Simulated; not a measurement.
**BeBH₃ (singlet): one geometry, many settings at scale of all distances = 1.117**

What do other methods and options give for BeBH₃ (singlet) at this geometry, and how long do they take?

Method: the settings change from run to run; program: unnamed code, Gaussian basis.

19 further runs of the same task are left out: 6 for a known fault of the program, 10 that didn't finish, 3 set aside as unsound or not needed. Runs told in other sessions of the task aren't counted.

**1. What is computed**

The geometry derives from a PBE0/def2-TZVP stationary point (not a proven minimum). All distances are scaled together.

5 atoms, charge 0, spin multiplicity 1.

Atoms are counted from 1 here; the program's logs count them from 0.

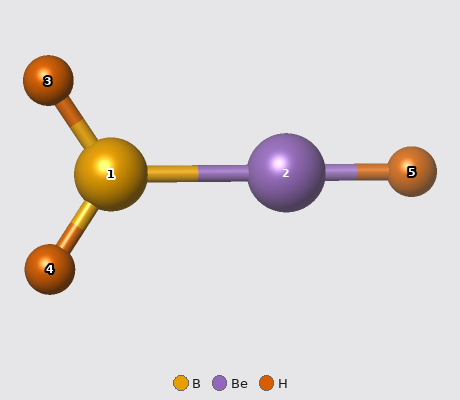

The structure; boron amber, beryllium purple, hydrogen orange; atoms are numbered from 1 in the order of the file.

**2. HF/def2-SVPD**

in.yaml reads:

```yaml
crystal:
  periodic: [false, false, false]
  atoms:
    - {symbol: B, position_ang: [0.000000, 0.000000, 0.918503]}
    - {symbol: Be, position_ang: [0.000000, 0.000000, -1.173818]}
    - {symbol: H, position_ang: [0.000000, 1.120553, 1.657796]}
    - {symbol: H, position_ang: [0.000000, -1.120553, 1.657796]}
    - {symbol: H, position_ang: [0.000000, 0.000000, -2.671971]}
basis:
  gaussian: {orbitals: def2-SVPD}
magnetization: {spin_polarized: false}
hamiltonian: {xc: hf}
output: {forces: true, orbitals: {seedname: orbitals}}
```

Launch:

```console
$ dft run in.yaml --threads 1 --pin off --events-out ev --progress --plain --max-ram 2393MiB
```

The log of the run:

```text
Functional definition: HF
  name "HF"
  cite "Fock, Z. Phys. 61, 126 (1930) doi:10.1007/BF01340294"
  parent pbe
  exchange = exact_x
  correlation = 0
594 factors; integrals over basis functions are off by at most 8.1e-4 eV
mean field evaluation 1: about -1113.0722 eV, gradient 1.1e1 eV
mean field evaluation 2: about -1113.0974 eV, gradient 1.1e1 eV
mean field evaluation 4: about -1114.0288 eV, gradient 4.7e-1 eV
mean field evaluation 8: about -1114.0302 eV, gradient 5.4e-5 eV
mean field -1114.03023377 eV, -40.9398559743 hartree, gradient 8.8e-6 eV, S^2 0.000000; 0 other end points of the search recorded, 0 dependent functions left out
the calculation of the forces begins
reference -1114.03023377 eV, -40.9398559743 hartree; 6, 6 occupied and 50, 50 virtual orbitals, 594 factors
Total energy: -1114.03023377 eV, -40.9398559743 hartree
Atom 0 at     0.000000     0.000000     0.918503 Å, force     0.000000    -0.000000     1.142399 eV/Å
Atom 1 at     0.000000     0.000000    -1.173818 Å, force    -0.000000     0.000000    -0.232575 eV/Å
Atom 2 at     0.000000     1.120553     1.657796 Å, force    -0.000000    -2.056517    -1.397248 eV/Å
Atom 3 at     0.000000    -1.120553     1.657796 Å, force     0.000000     2.056517    -1.397248 eV/Å
Atom 4 at     0.000000     0.000000    -2.671971 Å, force     0.000000     0.000000     1.884671 eV/Å
Dipole moment:    -0.000000     0.000000     0.007520 e Å
```

Run time: 0.42 s. Hardware: 1 thread of Arm Neoverse V1, shared host.

**3. NEVPT4(SD)(4,7)/6-31G**

in.yaml: that of step 2 with these lines changed.

```diff
@@ -9,5 +9,3 @@
 basis:
-  gaussian: {orbitals: def2-SVPD}
-magnetization: {spin_polarized: false}
-hamiltonian: {xc: hf}
-output: {forces: true, orbitals: {seedname: orbitals}}
+  gaussian: {orbitals: 6-31G}
+correlation: {method: fic_nevpt4_sd, electrons: outside_noble_gas, active_space: {window: {electrons: 4, orbitals: 7}}}
```

Launched as before.

The log of the run (excerpt; [...] marks lines left out):

```text
Functional definition: HF
  name "HF"
  cite "Fock, Z. Phys. 61, 126 (1930) doi:10.1007/BF01340294"
  parent pbe
[...]
347 factors; integrals over basis functions are off by at most 3.1e-4 eV
[...]
mean field -1114.44168919 eV, -40.9549766819 hartree, gradient 1.3e-6 eV, S^2 0.000000; 0 other end points of the search recorded, 0 dependent functions left out
reference -1114.44168919 eV, -40.9549766819 hartree; 6, 6 occupied and 18, 18 virtual orbitals, 347 factors
state -1115.68491568 eV, -41.0006644130 hartree
state -1115.68491568 eV, -41.0006644130 hartree; corrected -1117.22180623 eV, -41.0571440990 hartree
state -1115.61272685 eV, -40.9980115223 hartree
state -1115.61272685 eV, -40.9980115223 hartree; corrected -1117.23432122 eV, -41.0576040162 hartree
state -1115.61272685 eV, -40.9980115223 hartree; corrected -1117.23432122 eV, -41.0576040162 hartree
WARN: the results are in doubt because another end's mean lies 0.072 eV lower, and its corrected mean 0.013 eV higher
Total energy: -1117.23432122 eV, -41.0576040162 hartree
In doubt: another end's mean lies 0.072 eV lower, and its corrected mean 0.013 eV higher
```

It took 2.7 s on 1 thread of Arm Neoverse V1, shared host.

From the report: 261 determinants; active occupations 1.97, 1.96, 0.03, 0.02, 0.02, 0.01, 0.00. Mind the lines of doubt at the end of the log.

**4. CISD/6-31G**

in.yaml: that of step 3 with these lines changed.

```diff
@@ -9,3 +9,5 @@
 basis:
-  gaussian: {orbitals: 6-31G}
-correlation: {method: fic_nevpt4_sd, electrons: outside_noble_gas, active_space: {window: {electrons: 4, orbitals: 7}}}
+  gaussian: {orbitals: 6-31G, point_charges: [{charge: 1.00, position_ang: [3.354, 0.084, -0.382]}]}
+correlation: {active_space: {ras: {orbitals: [4, 0, 18], electrons: 8, max_holes: 2, max_particles: 2}, fixed_orbitals: true}}
+accuracy: high
+output: {forces: true}
```

Same command.

The log of the run (excerpt; [...] marks lines left out):

```text
Functional definition: HF
  name "HF"
  cite "Fock, Z. Phys. 61, 126 (1930) doi:10.1007/BF01340294"
  parent pbe
[...]
590 factors; integrals over basis functions are off by at most 3.0e-9 eV
[...]
mean field -1114.27255110 eV, -40.9487609720 hartree, gradient 2.3e-8 eV, S^2 0.000000; 0 other end points of the search recorded, 0 dependent functions left out
reference -1114.27255110 eV, -40.9487609720 hartree; 6, 6 occupied and 18, 18 virtual orbitals, 590 factors
state -1116.99218337 eV, -41.0487056143 hartree
[...]
Total energy: -1116.99218337 eV, -41.0487056143 hartree
Atom 0 at     0.000000     0.000000     0.918503 Å, force     0.173338     0.000107     1.318252 eV/Å
Atom 1 at     0.000000     0.000000    -1.173818 Å, force    -0.307243    -0.013561    -0.274323 eV/Å
Atom 2 at     0.000000     1.120553     1.657796 Å, force    -0.017927    -1.843672    -1.328596 eV/Å
Atom 3 at     0.000000    -1.120553     1.657796 Å, force    -0.027404     1.848963    -1.338488 eV/Å
Atom 4 at     0.000000     0.000000    -2.671971 Å, force     0.183048     0.005092     1.635955 eV/Å
Dipole moment:    -0.275146    -0.007968     0.056791 e Å
```

Run time: 0.7 s. Hardware: 1 thread of Arm Neoverse V1, shared host.

From the report: 7,165 determinants.

**5. CASCI(2,3)/6-31G**

in.yaml reads:

```yaml
crystal:
  periodic: [false, false, false]
  atoms:
    - {symbol: B, position_ang: [0.000000, 0.000000, 0.918503]}
    - {symbol: Be, position_ang: [0.000000, 0.000000, -1.173818]}
    - {symbol: H, position_ang: [0.000000, 1.120553, 1.657796]}
    - {symbol: H, position_ang: [0.000000, -1.120553, 1.657796]}
    - {symbol: H, position_ang: [0.000000, 0.000000, -2.671971]}
basis:
  gaussian: {orbitals: 6-31G}
correlation: {active_space: {window: {electrons: 2, orbitals: 3}, fixed_orbitals: true}}
scf: {lower_state_search: off}
output: {forces: true}
```

Launched as before.

The log of the run (excerpt; [...] marks lines left out):

```text
Functional definition: HF
  name "HF"
  cite "Fock, Z. Phys. 61, 126 (1930) doi:10.1007/BF01340294"
  parent pbe
[...]
347 factors; integrals over basis functions are off by at most 3.1e-4 eV
[...]
mean field -1114.44168919 eV, -40.9549766819 hartree, gradient 1.3e-6 eV, S^2 0.000000; 0 other end points of the search recorded, 0 dependent functions left out
reference -1114.44168919 eV, -40.9549766819 hartree; 6, 6 occupied and 18, 18 virtual orbitals, 347 factors
state -1114.48411106 eV, -40.9565356571 hartree
[...]
Total energy: -1114.48411106 eV, -40.9565356571 hartree
Atom 0 at     0.000000     0.000000     0.918503 Å, force     0.000000     0.000000     1.268918 eV/Å
Atom 1 at     0.000000     0.000000    -1.173818 Å, force     0.000000    -0.000000    -0.213848 eV/Å
Atom 2 at     0.000000     1.120553     1.657796 Å, force     0.000000    -2.156629    -1.470693 eV/Å
Atom 3 at     0.000000    -1.120553     1.657796 Å, force    -0.000000     2.156629    -1.470693 eV/Å
Atom 4 at     0.000000     0.000000    -2.671971 Å, force    -0.000000     0.000000     1.886316 eV/Å
Dipole moment:     0.000000     0.000000     0.012709 e Å
Checks for a lower state left out: starts, cluster_reference, orbital_swaps, neighbouring_geometries, increment
```

It took 0.24 s on 1 thread of Arm Neoverse V1, shared host.

From the report: 3 determinants; active occupations 1.99, 0.01, 0.00.

**6. CCSDT(Q)/B on UHF/6-31G**

in.yaml: that of step 5 with these lines changed.

```diff
@@ -10,4 +10,4 @@
   gaussian: {orbitals: 6-31G}
-correlation: {active_space: {window: {electrons: 2, orbitals: 3}, fixed_orbitals: true}}
-scf: {lower_state_search: off}
+magnetization: {spin_polarized: true, initial_magnetization: 0}
+correlation: {method: ccsdt_q_b, electrons: valence}
 output: {forces: true}
```

Launched as before.

The log of the run (excerpt; [...] marks lines left out):

```text
Functional definition: HF
  name "HF"
  cite "Fock, Z. Phys. 61, 126 (1930) doi:10.1007/BF01340294"
  parent pbe
[...]
549 factors; integrals over basis functions are off by at most 2.2e-7 eV
[...]
mean field -1114.44169304 eV, -40.9549768234 hartree, gradient 1.0e-6 eV, S^2 0.000000; 1 other end points of the search recorded, 0 dependent functions left out
determinant -1114.44169304 eV, -40.9549768234 hartree, with singles and doubles -1117.28568102 eV, -41.0594914541 hartree
determinant -1111.46660561 eV, -40.8456443770 hartree, with singles and doubles -1114.42166194 eV, -40.9542406943 hartree
1 core orbitals not correlated: weight in the atoms' cores, before any rotation towards them, 1.000 or more for the frozen orbitals, at most 0.000 for the correlated occupied ones
reference -1114.44169304 eV, -40.9549768234 hartree; 5, 5 occupied and 18, 18 virtual orbitals, 549 factors
second order -2.11561697 eV of doubles, -0.00000000 eV of singles
cycle   1  -2.60130300 eV  change   -4.9e-1 eV  update   6.3e-2
[...]
cycle  14  -2.91495177 eV  change   -1.0e-6 eV  update   4.7e-7
perturbative correction -0.00164055 eV, -0.0000602891 hartree
[...]
Total energy: -1117.35828535 eV, -41.0621596141 hartree
Atom 0 at     0.000000     0.000000     0.918503 Å, force    -0.000000     0.000000     0.868713 eV/Å
Atom 1 at     0.000000     0.000000    -1.173818 Å, force    -0.000000     0.000000     0.039650 eV/Å
Atom 2 at     0.000000     1.120553     1.657796 Å, force     0.000000    -1.716427    -1.187621 eV/Å
Atom 3 at     0.000000    -1.120553     1.657796 Å, force     0.000000     1.716427    -1.187621 eV/Å
Atom 4 at     0.000000     0.000000    -2.671971 Å, force    -0.000000    -0.000000     1.466879 eV/Å
Dipole moment:     0.000000    -0.000000     0.014634 e Å
```

Run time: 29 s. Hardware: 1 thread of Arm Neoverse V1, shared host; peak memory 0.39 GiB.

From the report: ⟨S²⟩ of the determinant 0.000 (pure singlet: 0.00); correlation -2.9166 eV; T1 0.009; largest double amplitude 0.06.

**7. The runs in one table**

Where basis and cores are those of an earlier FCI/6-31G run (-1117.3361 eV), and the records show the same count of frozen orbitals and kind of state, the miss against it is given; a blank cell means that this couldn't be shown. † marks a result that the program doubts.

| level | correlated | functions | energy (eV) | from FCI (meV) | time |
| --- | --- | --- | --- | --- | --- |
| HF/def2-SVPD |  | 56 | -1114.0302 |  | 0.42 s |
| NEVPT4(SD)(4,7)/6-31G † | outside noble gas | 24 | -1117.2343 | 101.8 | 2.7 s |
| CISD/6-31G (beside a point charge) | outside noble gas | 24 | -1116.9922 |  | 0.7 s |
| CASCI(2,3)/6-31G |  | 24 | -1114.4841 | 2852.0 | 0.24 s |
| CCSDT(Q)/B on UHF/6-31G | valence | 24 | -1117.3583 |  | 29 s |

**8. Summary of results**

```
quantity                          value
    runs                              5
quickest       CASCI(2,3)/6-31G, 0.24 s
 slowest  CCSDT(Q)/B on UHF/6-31G, 29 s
```

Total energies in different bases, with other cores or another treatment of relativity can't be set against each other. CCSDT(Q)/B on UHF/6-31G took 121 times as long as CASCI(2,3)/6-31G; the jobs differ in more than the method. Hartree-Fock, CASSCF and CASCI lack dynamic correlation by design.
